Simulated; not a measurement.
# Si: a frozen normal mode, part 2 of 2

This session takes Si and sets out to freeze in mode 6 at growing amplitude.

DFT r2SCAN, scalar-relativistic, plane waves, PAW.

## (8) x = 0.175 Å

Input file input.yaml:

```yaml
crystal:
  lattice:
    - [-1.6588457136, -1.6588457136, 1.276336932]
    - [-1.6588457136, 1.6588457136, 1.276336932]
    - [-3.3176914272, 0.0, -2.5526738641]
  atoms:
    - { symbol: Si, position: [0.4779184454, 0.4779184454, 0.541605125] }
    - { symbol: Si, position: [0.0220815546, 0.0220815546, -0.041605125] }
basis:
  ecutwfc: 500
kpoints:
  mp_grid: { grid: [24, 24, 16] }
hamiltonian:
  xc: r2scan
scf:
  occupations: { method: gaussian, width: 0.15 }
output:
  forces: true
  stress: true
  eigenvalues: true
```

Launch:

```bash
> dft run input.yaml --threads 2 --pin off --max-ram 5120MiB --backend cpu --events-out ev --progress --plain --runs-dir out
```

The log of the run, cut to the lines that bear on the results:

```text
Warning: RAYON_NUM_THREADS=2 ignored (pool sized by the plan → 2); use --threads N
[...]
Pseudopotentials: kind: paw
Pseudopotential: Si, paw, valence charge 4, recommended cutoff 500 eV (meta_gga), Si.paw
Functional definition: r2SCAN
[...]
Crystal: 2 atoms, lattice volume = 28.097 Å³
Basis set: ecut = 500 eV, 695 PW (Γ), exchange–correlation on 80×80×128 points (64 copies of the dense FFT grid, shifted against one another)
Bands: 8, of which v1, the nominal top of the filled ones, is band 4 counted from 1 (3 counted from 0)
Symmetry: 4 space group operations
Space group: C2/m (ITA 12), of the structure as read, at distance tolerance 3.0e-5 Å
k-points: 2414 of 9216
[...]
SCF iter   1: F=—  HF=-1276.387780 eV  |F-HF|=—  |Δ(HF+E_count)|=         —  Δρ=5.60e-3  dr2=8.83e-3  dr2_τ=1.62e-2  ethr=1.77e-3  ⟨swp⟩=5.1  Hψ=158026  notcnv=0
[...]
SCF iter   6: F=-1276.413663 eV  HF=-1276.413663 eV  |F-HF|=3.86e-8  |Δ(HF+E_count)|=   2.36e-5  Δρ=1.50e-5  dr2=4.14e-8  dr2_τ=6.59e-10  ethr=1.25e-9  ⟨swp⟩=5.7  Hψ=126186  notcnv=0
[...]
SCF converged after 6 iterations
Free energy (F): -1276.413663 eV
[...]
E sigma→0 (E₀):  -1276.409732 eV
Entropy (-TS):   -0.007863 eV (-3.932 meV/atom)
Fermi energy:    11.070231 eV
[...]
--- Forces (eV/Å), atoms counted from 1 ---
  atom   1  Si     0.80508236     0.00000000     2.45549211
  atom   2  Si    -0.80508236    -0.00000000    -2.45549211
[...]
--- Stress (GPa, compression-positive) ---
        6.480259       0.000000      -1.128419
        0.000000       5.311760      -0.000000
       -1.128418      -0.000000      19.841899
  P = ⅓ Tr σ = 10.5446 GPa (105.446 kbar)
--- Band table (eV; the first three rows and the last of 2414) ---
  k-point 0: bands = ["-4.8531", "4.6872", "5.0493", "15.4568", "16.6792", "17.1580", "19.8879", "20.8568"]
[...]
```

It took 29 s on 2 threads of Arm Neoverse V2, shared host; peak memory 1 GiB.

## (9) At x = 0.125 Å

Edit input.yaml of step 8 so:

```diff
@@ -6,4 +6,4 @@
   atoms:
-    - { symbol: Si, position: [0.4779184454, 0.4779184454, 0.541605125] }
-    - { symbol: Si, position: [0.0220815546, 0.0220815546, -0.041605125] }
+    - { symbol: Si, position: [0.484227461, 0.484227461, 0.5297179464] }
+    - { symbol: Si, position: [0.015772539, 0.015772539, -0.0297179464] }
 basis:
```

Launch:

```bash
> dft run input.yaml --threads 2 --pin off --max-ram 5120MiB --backend cpu --events-out ev --progress --plain --runs-dir out
```

The log of the run, cut to the lines that bear on the results:

```text
[...]
SCF converged after 6 iterations
Free energy (F): -1276.619122 eV
[...]
E sigma→0 (E₀):  -1276.615140 eV
Entropy (-TS):   -0.007966 eV (-3.983 meV/atom)
Fermi energy:    11.099479 eV
[...]
--- Forces (eV/Å), atoms counted from 1 ---
  atom   1  Si     0.54299111     0.00000000     1.49393827
  atom   2  Si    -0.54299111    -0.00000000    -1.49393827
[...]
--- Stress (GPa, compression-positive) ---
        3.475902       0.000000      -0.690261
        0.000000       2.600966      -0.000000
       -0.690260      -0.000000      10.152533
  P = ⅓ Tr σ = 5.4098 GPa (54.098 kbar)
--- Band table (eV; the first three rows and the last of 2414) ---
  k-point 0: bands = ["-4.6771", "4.5191", "5.1024", "15.7770", "17.0307", "17.4707", "20.2645", "20.6679"]
[...]
```

It took 29 s on 2 threads of Arm Neoverse V2, shared host; peak memory 1 GiB.

## (10) At x = 0.075 Å

Edit input.yaml of step 9 so:

```diff
@@ -6,4 +6,4 @@
   atoms:
-    - { symbol: Si, position: [0.484227461, 0.484227461, 0.5297179464] }
-    - { symbol: Si, position: [0.015772539, 0.015772539, -0.0297179464] }
+    - { symbol: Si, position: [0.4905364766, 0.4905364766, 0.5178307679] }
+    - { symbol: Si, position: [0.0094635234, 0.0094635234, -0.0178307679] }
 basis:
```

Launch:

```bash
> dft run input.yaml --threads 2 --pin off --max-ram 5120MiB --backend cpu --events-out ev --progress --plain --runs-dir out
```

The log of the run, cut to the lines that bear on the results:

```text
[...]
SCF converged after 6 iterations
Free energy (F): -1276.740693 eV
[...]
E sigma→0 (E₀):  -1276.736508 eV
Entropy (-TS):   -0.008371 eV (-4.185 meV/atom)
Fermi energy:    11.119790 eV
[...]
--- Forces (eV/Å), atoms counted from 1 ---
  atom   1  Si     0.31931163     0.00000000     0.81105124
  atom   2  Si    -0.31931163    -0.00000000    -0.81105124
[...]
--- Stress (GPa, compression-positive) ---
        1.037171       0.000000      -0.167338
        0.000000       0.830993      -0.000000
       -0.167337      -0.000000       3.974808
  P = ⅓ Tr σ = 1.9477 GPa (19.477 kbar)
--- Band table (eV; the first three rows and the last of 2414) ---
  k-point 0: bands = ["-4.5560", "4.4032", "5.1383", "16.0073", "17.2821", "17.6888", "20.5261", "20.6116"]
[...]
```

Wall time 29 s (2 threads of Arm Neoverse V2, shared host); peak memory 1 GiB.

## (11) At x = 0.025 Å

Edit input.yaml of step 10 so:

```diff
@@ -6,4 +6,4 @@
   atoms:
-    - { symbol: Si, position: [0.4905364766, 0.4905364766, 0.5178307679] }
-    - { symbol: Si, position: [0.0094635234, 0.0094635234, -0.0178307679] }
+    - { symbol: Si, position: [0.4968454922, 0.4968454922, 0.5059435893] }
+    - { symbol: Si, position: [0.0031545078, 0.0031545078, -0.0059435893] }
 basis:
@@ -20 +20,5 @@
   eigenvalues: true
+  write_density: true
+  write_potential: true
+  elf: true
+  volumetric_format: npy
```

Launch:

```bash
> dft run input.yaml --threads 2 --pin off --max-ram 5120MiB --backend cpu --events-out ev --progress --plain --runs-dir out
```

The log of the run, cut to the lines that bear on the results:

```text
Warning: RAYON_NUM_THREADS=2 ignored (pool sized by the plan → 2); use --threads N
[...]
[... 3 set-up lines as earlier in the session ...]
[...]
Crystal: 2 atoms, lattice volume = 28.097 Å³
Basis set: ecut = 500 eV, 695 PW (Γ), exchange–correlation on 80×80×128 points (64 copies of the dense FFT grid, shifted against one another)
Bands: 8, of which v1, the nominal top of the filled ones, is band 4 counted from 1 (3 counted from 0)
[... 2 set-up lines as earlier in the session ...]
k-points: 2414 of 9216
[...]
SCF iter   1: F=—  HF=-1276.770739 eV  |F-HF|=—  |Δ(HF+E_count)|=         —  Δρ=5.87e-3  dr2=9.13e-3  dr2_τ=9.93e-3  ethr=1.77e-3  ⟨swp⟩=5.1  Hψ=153434  notcnv=0
[...]
SCF iter   7: F=-1276.796873 eV  HF=-1276.796873 eV  |F-HF|=2.87e-8  |Δ(HF+E_count)|=   1.05e-6  Δρ=6.47e-6  dr2=1.14e-8  dr2_τ=9.46e-11  ethr=1.25e-9  ⟨swp⟩=10.1  Hψ=142590  notcnv=0
[...]
SCF converged after 7 iterations
Free energy (F): -1276.796873 eV
[...]
E sigma→0 (E₀):  -1276.792905 eV
Entropy (-TS):   -0.007935 eV (-3.968 meV/atom)
Fermi energy:    11.124811 eV
[...]
--- Forces (eV/Å), atoms counted from 1 ---
  atom   1  Si     0.09968207     0.00000000     0.24929565
  atom   2  Si    -0.09968207    -0.00000000    -0.24929565
[...]
--- Stress (GPa, compression-positive) ---
       -0.117840       0.000000      -0.172066
        0.000000       0.007827      -0.000000
       -0.172066      -0.000000       0.974691
  P = ⅓ Tr σ = 0.2882 GPa (2.882 kbar)
--- Band table (eV; the first three rows and the last of 2414) ---
  k-point 0: bands = ["-4.4930", "4.3440", "5.1565", "16.1302", "17.4162", "17.8029", "20.4488", "20.9263"]
[...]
```

Run time: 39 s. Hardware: 2 threads of Arm Neoverse V2, shared host; peak memory 1 GiB.

Axes a, b and c in the maps are those of this run's conventional cell (a, b, c = 4.186, 3.318, 4.186 Å).

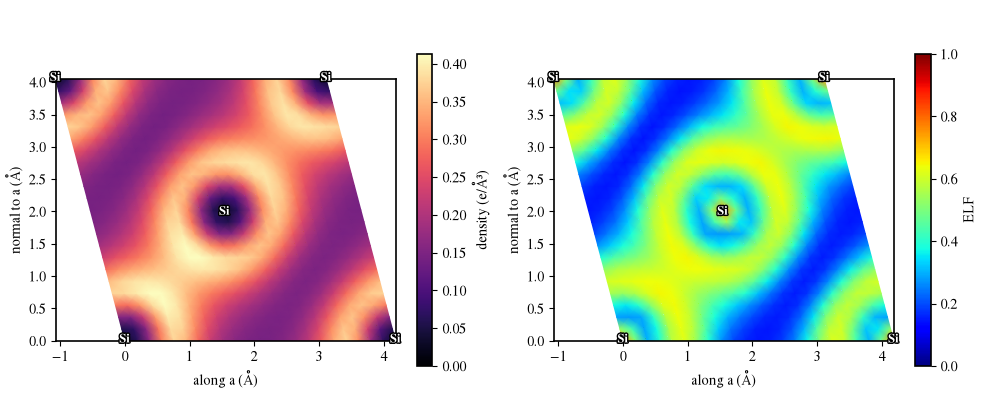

Density (left) and ELF (right) in a lattice plane of the grid's cell (edges 4.19 and 4.19 Å, at 0.000 of the third edge), which holds Si. Only atoms in the plane are labelled. Both are smooth fields of the valence electrons: close to the nuclei they are not physical.

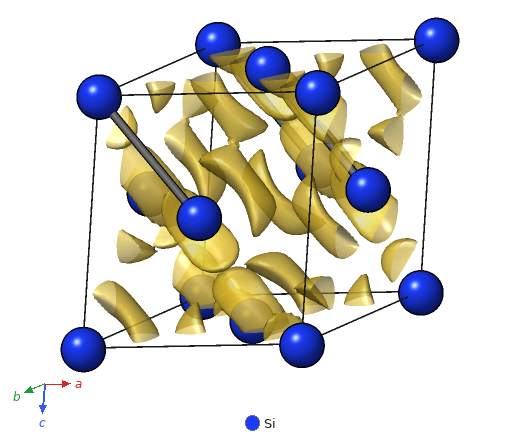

Surface of ELF = 0.66, drawn in one cell.

Outside the cores ELF peaks at 0.72 beside Si, off the lines to its neighbours, 0.9 Å from Si; 0.72 in the shell around Si, 0.9 Å from Si.

## (12) Results of the scan

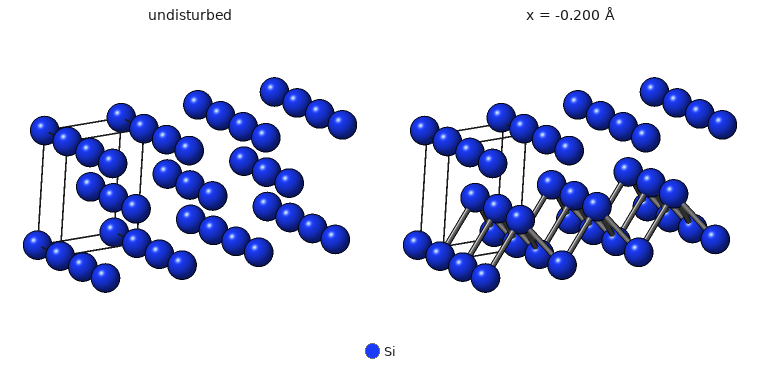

The undisturbed cell and the costliest point of the scan, at one scale, with neighbouring cells.

The scan, with free energies counted from the undisturbed cell:

```csv
x (Å),ΔE (meV/cell),force along the mode (eV/Å),pressure (GPa)
-0.200,533.9,6.389,13.8
-0.100,114.7,2.417,3.5
0.000,0.0,0.000,0.1
0.025,6.7,-0.537,0.3
0.050,27.2,-1.115,0.9
0.075,62.8,-1.743,1.9
0.125,184.4,-3.178,5.4
0.150,274.8,-4.079,7.7
0.175,389.9,-5.158,10.5
```

Not run, since symmetry makes them alike: 0.200 repeats -0.200, -0.150 repeats 0.150, 0.100 repeats -0.100, -0.050 repeats 0.050. Energy, pressure and gap are the same there.

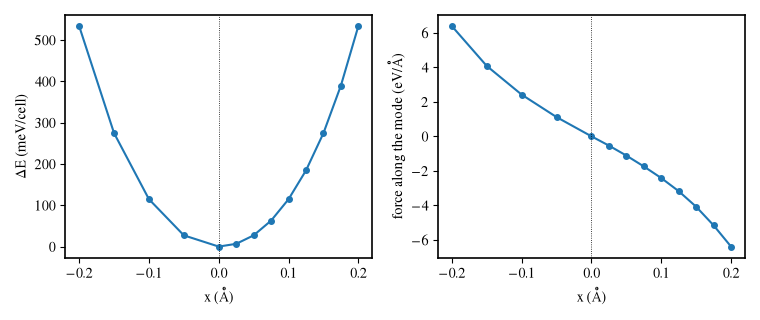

ΔE and force along the mode along the scan; points alike by symmetry are filled in.

## (13) What came out

What follows sums up all 2 parts.

| quantity | value |
| --- | --- |
| harmonic wavenumber of the mode | 320 cm⁻¹ |
| the same from the force at an amplitude of 0.025 Å | 322 cm⁻¹ |

**Reading.** The force at the smallest amplitude gives 322 cm⁻¹ against 320 cm⁻¹ from the phonon run, so the curve is close to a parabola there. The undisturbed cell stays the lowest of the sampled points.
